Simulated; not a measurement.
## Geometry relaxation of C$_{10}$H$_{25}$GeN (part 1 of 2)

C$_{10}$H$_{25}$GeN (GeEt3(NHtBu)), computed with RKS r2SCAN-D4/def2-SVP.

The geometry: GFN2-xTB start. Figures and captions count atoms from 1; the log counts them from 0 in places.

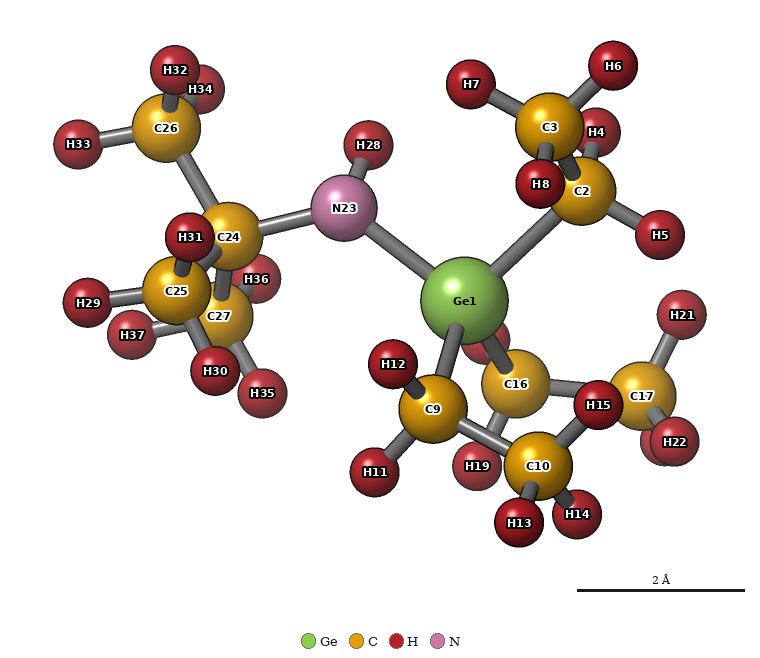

**Figure 1.** The starting structure (ball-and-stick view, seen at a tilt; atoms are numbered from 1 in the order of the input). Sticks mark near contacts. Bond lengths as drawn: C–C 1.52 to 1.53 Å, C–Ge 2.01 to 2.03 Å, C–H 1.09 Å, C–N 1.46 Å, Ge–N 1.85 Å and H–N 1.01 Å.

The input
```yaml
crystal:
  periodic: [false, false, false]
  atoms:
    - {symbol: Ge, position_ang: [0.057350, 0.489600, 0.451830]}
    - {symbol: C, position_ang: [-0.119210, 0.305800, 2.441340]}
    - {symbol: C, position_ang: [0.610900, -0.914010, 2.983150]}
    - {symbol: H, position_ang: [-1.177830, 0.240060, 2.697800]}
    - {symbol: H, position_ang: [0.264130, 1.207750, 2.918820]}
    - {symbol: H, position_ang: [0.462290, -1.013000, 4.058020]}
    - {symbol: H, position_ang: [0.245960, -1.815420, 2.496830]}
    - {symbol: H, position_ang: [1.678790, -0.836580, 2.791330]}
    - {symbol: C, position_ang: [1.994860, 0.579020, -0.076140]}
    - {symbol: C, position_ang: [2.748510, 1.669670, 0.671170]}
    - {symbol: H, position_ang: [2.073750, 0.764140, -1.147820]}
    - {symbol: H, position_ang: [2.453380, -0.389590, 0.119610]}
    - {symbol: H, position_ang: [3.799670, 1.677750, 0.384530]}
    - {symbol: H, position_ang: [2.328920, 2.648120, 0.446570]}
    - {symbol: H, position_ang: [2.689350, 1.512650, 1.745860]}
    - {symbol: C, position_ang: [-0.918210, 2.162960, -0.170360]}
    - {symbol: C, position_ang: [-0.954160, 3.270090, 0.871960]}
    - {symbol: H, position_ang: [-1.938630, 1.890010, -0.442020]}
    - {symbol: H, position_ang: [-0.436050, 2.529820, -1.077200]}
    - {symbol: H, position_ang: [-1.484680, 4.141370, 0.488610]}
    - {symbol: H, position_ang: [-1.460960, 2.931240, 1.772690]}
    - {symbol: H, position_ang: [0.051950, 3.578210, 1.146060]}
    - {symbol: N, position_ang: [-0.720800, -1.081740, -0.130510]}
    - {symbol: C, position_ang: [-0.791860, -1.636280, -1.475610]}
    - {symbol: C, position_ang: [0.612440, -2.051360, -1.912420]}
    - {symbol: C, position_ang: [-1.689060, -2.878470, -1.424950]}
    - {symbol: C, position_ang: [-1.368670, -0.635170, -2.483930]}
    - {symbol: H, position_ang: [-1.625120, -1.178620, 0.315720]}
    - {symbol: H, position_ang: [0.574320, -2.587810, -2.857020]}
    - {symbol: H, position_ang: [1.240540, -1.174460, -2.032560]}
    - {symbol: H, position_ang: [1.053910, -2.694060, -1.155830]}
    - {symbol: H, position_ang: [-1.307250, -3.581800, -0.689160]}
    - {symbol: H, position_ang: [-1.717280, -3.368080, -2.395130]}
    - {symbol: H, position_ang: [-2.705690, -2.604670, -1.148480]}
    - {symbol: H, position_ang: [-0.731200, 0.245960, -2.528580]}
    - {symbol: H, position_ang: [-2.366260, -0.325110, -2.178940]}
    - {symbol: H, position_ang: [-1.428110, -1.078000, -3.475240]}
basis:
  gaussian: {orbitals: def2-SVP}
hamiltonian: {xc: r2scan, dispersion: d4}
scf: {lower_state_search: "off"}
output: {orbitals: {seedname: orbitals}}
relax: {f_tol: 0.03, max_steps: 70}
```

Machine: 4 threads of Arm Neoverse V2, 23 GiB of memory available, shared host.

Launch command:
```bash
dft run in.yaml --threads 4 --pin off --events-out ev --progress --plain --max-ram 6963MiB
```

Output
```
Functional definition: r2SCAN
  name "r2SCAN"
  cite "Furness, Kaplan, Ning, Perdew & Sun, J. Phys. Chem. Lett. 11, 8208 (2020) doi:10.1021/acs.jpclett.0c02405"
  cite "Furness, Kaplan, Ning, Perdew & Sun, J. Phys. Chem. Lett. 11, 9248 (2020) doi:10.1021/acs.jpclett.0c03077"
  parent r2scan
  parameter k0 = 0.174
  parameter k1 = 0.065
  parameter a1 = 4.9479
  exchange = r2scan_x(k0 = k0, k1 = k1, a1 = a1)
  correlation = r2scan_c
these checks for a lower state are left out or cut short: stability, starts, cluster_reference, orbital_swaps, neighbouring_geometries, increment
3553 factors; their error is unknown
mean field evaluation 1: about -68730.0640 eV, gradient 1.2e2 eV
mean field evaluation 2: about -68700.3842 eV, gradient 1.6e2 eV
mean field evaluation 4: about -68763.4672 eV, gradient 1.0e1 eV
mean field evaluation 8: about -68763.7180 eV, gradient 2.4e-1 eV
mean field evaluation 16: about -68763.5500 eV, gradient 1.5e-3 eV
mean field -68763.55002565 eV, -2527.0138538345 hartree, gradient 3.8e-6 eV, S^2 0.000000; 0 other end points of the search recorded, 0 dependent functions left out
the calculation of the forces begins
reference -68763.55004260 eV, -2527.0138544571 hartree; 62, 62 occupied and 249, 249 virtual orbitals, 3553 factors
relax step   1: F+E_penalty+E_count = -68763.86734384 eV  Δ(F+E_penalty+E_count) = +0.000e0 eV  max|allowed force component| = 7.358e-1 eV/Å  Δτ_max = 0.0000 Å  (20 SCF iters, accepted)
these checks for a lower state are left out or cut short: stability, starts, cluster_reference, orbital_swaps, neighbouring_geometries, increment
3553 factors; their error is unknown
mean field evaluation 32: about -68763.7053 eV, gradient 3.0e-6 eV
mean field -68763.70531449 eV, -2527.0195605941 hartree, gradient 3.0e-6 eV, S^2 0.000000; 0 other end points of the search recorded, 0 dependent functions left out
the calculation of the forces begins
reference -68763.70533147 eV, -2527.0195612179 hartree; 62, 62 occupied and 249, 249 virtual orbitals, 3553 factors
relax step   2: F+E_penalty+E_count = -68764.02454188 eV  Δ(F+E_penalty+E_count) = -1.572e-1 eV  max|allowed force component| = 3.686e-1 eV/Å  Δτ_max = 0.0710 Å  (19 SCF iters, accepted)
these checks for a lower state are left out or cut short: stability, starts, cluster_reference, orbital_swaps, neighbouring_geometries, increment
3553 factors; their error is unknown
mean field -68763.71979919 eV, -2527.0200928970 hartree, gradient 2.9e-6 eV, S^2 0.000000; 0 other end points of the search recorded, 0 dependent functions left out
the calculation of the forces begins
reference -68763.71981619 eV, -2527.0200935216 hartree; 62, 62 occupied and 249, 249 virtual orbitals, 3553 factors
relax step   3: F+E_penalty+E_count = -68764.03971664 eV  Δ(F+E_penalty+E_count) = -1.517e-2 eV  max|allowed force component| = 6.440e-2 eV/Å  Δτ_max = 0.0332 Å  (20 SCF iters, accepted)
these checks for a lower state are left out or cut short: stability, starts, cluster_reference, orbital_swaps, neighbouring_geometries, increment
3553 factors; their error is unknown
mean field -68763.72163090 eV, -2527.0201602110 hartree, gradient 2.9e-6 eV, S^2 0.000000; 0 other end points of the search recorded, 0 dependent functions left out
the calculation of the forces begins
reference -68763.72164791 eV, -2527.0201608361 hartree; 62, 62 occupied and 249, 249 virtual orbitals, 3553 factors
relax step   4: F+E_penalty+E_count = -68764.04120603 eV  Δ(F+E_penalty+E_count) = -1.489e-3 eV  max|allowed force component| = 2.900e-2 eV/Å  Δτ_max = 0.0141 Å  (20 SCF iters, accepted)
```

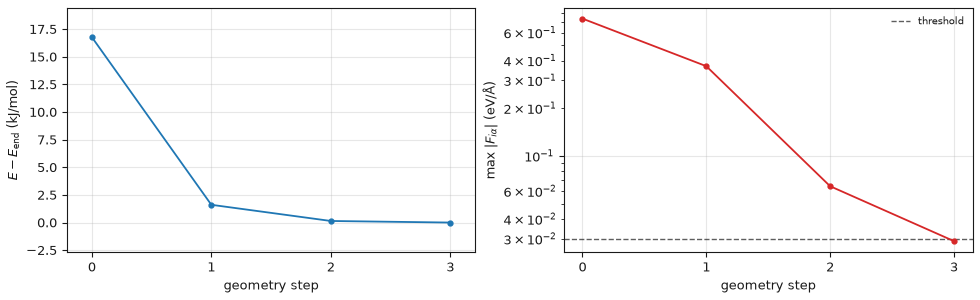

**Figure 2.** Progress of the relaxation, step by step (the first geometry is step 0 here and step 1 in the log).

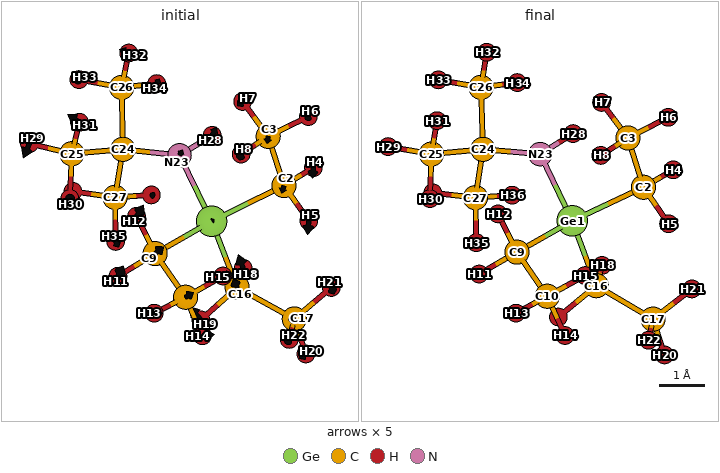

**Figure 3.** Before (left) and after (right) the relaxation, at one scale (ball-and-stick view, seen at a tilt). The black arrows give the displacements, magnified 5 times. H19 moves most after the best rigid fit: 0.086 Å. Largest moves by element: H 0.086 Å, C 0.059 Å, N 0.031 Å, Ge 0.016 Å. Among the contacts that change: Ge1–C16 2.034 → 1.983 Å, Ge1–C2 2.006 → 1.966 Å, C16–H19 1.091 → 1.105 Å, C10–H13 1.090 → 1.103 Å. After 3 geometry steps the energy has fallen by 16.8 kJ/mol. The largest force component goes from 0.74 to 0.029 eV/Å. (Atoms are counted from 1 in the order of the input.)

```
Total energy: -68764.04122304 eV, -2527.0319050056 hartree
Atom 0 at     0.049063     0.486145     0.465665 Å, force     0.005937     0.027799     0.005748 eV/Å
Atom 1 at    -0.107375     0.336259     2.419494 Å, force    -0.005462    -0.010423     0.010425 eV/Å
Atom 2 at     0.629264    -0.883770     2.972733 Å, force     0.000899     0.000013     0.001262 eV/Å
Atom 3 at    -1.184214     0.286757     2.667119 Å, force     0.007425     0.001214     0.001702 eV/Å
Atom 4 at     0.262491     1.268061     2.882337 Å, force    -0.003061    -0.004054    -0.007133 eV/Å
Atom 5 at     0.486441    -0.998894     4.060754 Å, force     0.000392     0.003161    -0.010995 eV/Å
Atom 6 at     0.281026    -1.806968     2.482264 Å, force     0.005018     0.005810     0.006027 eV/Å
Atom 7 at     1.715382    -0.814458     2.791450 Å, force    -0.009059    -0.000396     0.002145 eV/Å
Atom 8 at     1.945770     0.566085    -0.046879 Å, force     0.016953    -0.003511    -0.006669 eV/Å
Atom 9 at     2.706774     1.665240     0.697283 Å, force    -0.006222     0.003097     0.007508 eV/Å
Atom 10 at     2.012034     0.732521    -1.136226 Å, force    -0.000208    -0.003830     0.004510 eV/Å
Atom 11 at     2.395854    -0.423188     0.144019 Å, force    -0.000327     0.003623    -0.002095 eV/Å
Atom 12 at     3.771813     1.694070     0.410983 Å, force    -0.013196    -0.006032    -0.000846 eV/Å
Atom 13 at     2.289641     2.664231     0.486434 Å, force     0.004102    -0.006705     0.003920 eV/Å
Atom 14 at     2.667838     1.521316     1.790051 Å, force     0.001080     0.003079    -0.006871 eV/Å
Atom 15 at    -0.891109     2.117776    -0.156988 Å, force    -0.012408     0.008729    -0.012633 eV/Å
Atom 16 at    -0.920367     3.260857     0.859530 Å, force     0.005161    -0.001981     0.006217 eV/Å
Atom 17 at    -1.919715     1.820408    -0.427310 Å, force     0.003779     0.002454     0.001764 eV/Å
Atom 18 at    -0.416771     2.449144    -1.098618 Å, force    -0.005502    -0.004356     0.003955 eV/Å
Atom 19 at    -1.446833     4.147836     0.466775 Å, force     0.006310    -0.013068    -0.002335 eV/Å
Atom 20 at    -1.434053     2.963692     1.788611 Å, force     0.004349     0.003923    -0.006666 eV/Å
Atom 21 at     0.093737     3.587147     1.144874 Å, force    -0.008087    -0.001593    -0.001079 eV/Å
Atom 22 at    -0.731180    -1.101222    -0.108177 Å, force     0.003543    -0.019138     0.016104 eV/Å
Atom 23 at    -0.792125    -1.635806    -1.475025 Å, force    -0.001867    -0.006825    -0.029001 eV/Å
Atom 24 at     0.615830    -2.047272    -1.924571 Å, force    -0.000768     0.000383     0.004241 eV/Å
Atom 25 at    -1.682784    -2.884518    -1.435812 Å, force     0.000194     0.007102     0.004484 eV/Å
Atom 26 at    -1.374670    -0.625047    -2.480503 Å, force    -0.000000     0.003233     0.005371 eV/Å
Atom 27 at    -1.638891    -1.207254     0.347252 Å, force     0.004555     0.000562    -0.006615 eV/Å
Atom 28 at     0.583335    -2.534345    -2.912716 Å, force    -0.000567     0.005201     0.008689 eV/Å
Atom 29 at     1.282152    -1.175310    -2.006183 Å, force    -0.004901    -0.003935     0.002084 eV/Å
Atom 30 at     1.056828    -2.747232    -1.197488 Å, force    -0.005507     0.006858    -0.010501 eV/Å
Atom 31 at    -1.282124    -3.614312    -0.714387 Å, force    -0.005678     0.005055    -0.007840 eV/Å
Atom 32 at    -1.743409    -3.363875    -2.425979 Å, force     0.001347     0.007137     0.009580 eV/Å
Atom 33 at    -2.709227    -2.621391    -1.125909 Å, force     0.007952    -0.004501    -0.003107 eV/Å
Atom 34 at    -0.744641     0.279261    -2.532469 Å, force    -0.005547    -0.009152     0.000549 eV/Å
Atom 35 at    -2.387498    -0.313095    -2.175014 Å, force     0.009445    -0.002195    -0.002404 eV/Å
Atom 36 at    -1.438296    -1.048858    -3.497374 Å, force    -0.000073     0.003264     0.010506 eV/Å
Dipole moment:    -0.081840     0.083021    -0.054145 e Å
Checks for a lower state left out: stability, starts, cluster_reference, orbital_swaps, neighbouring_geometries, increment
```

Time and hardware: the r2SCAN-D4/def2-SVP relaxation behind this (37 atoms in its input) took 47 s of wall time on 4 threads of Arm Neoverse V2. The machine was shared with other jobs. The program was a development build.
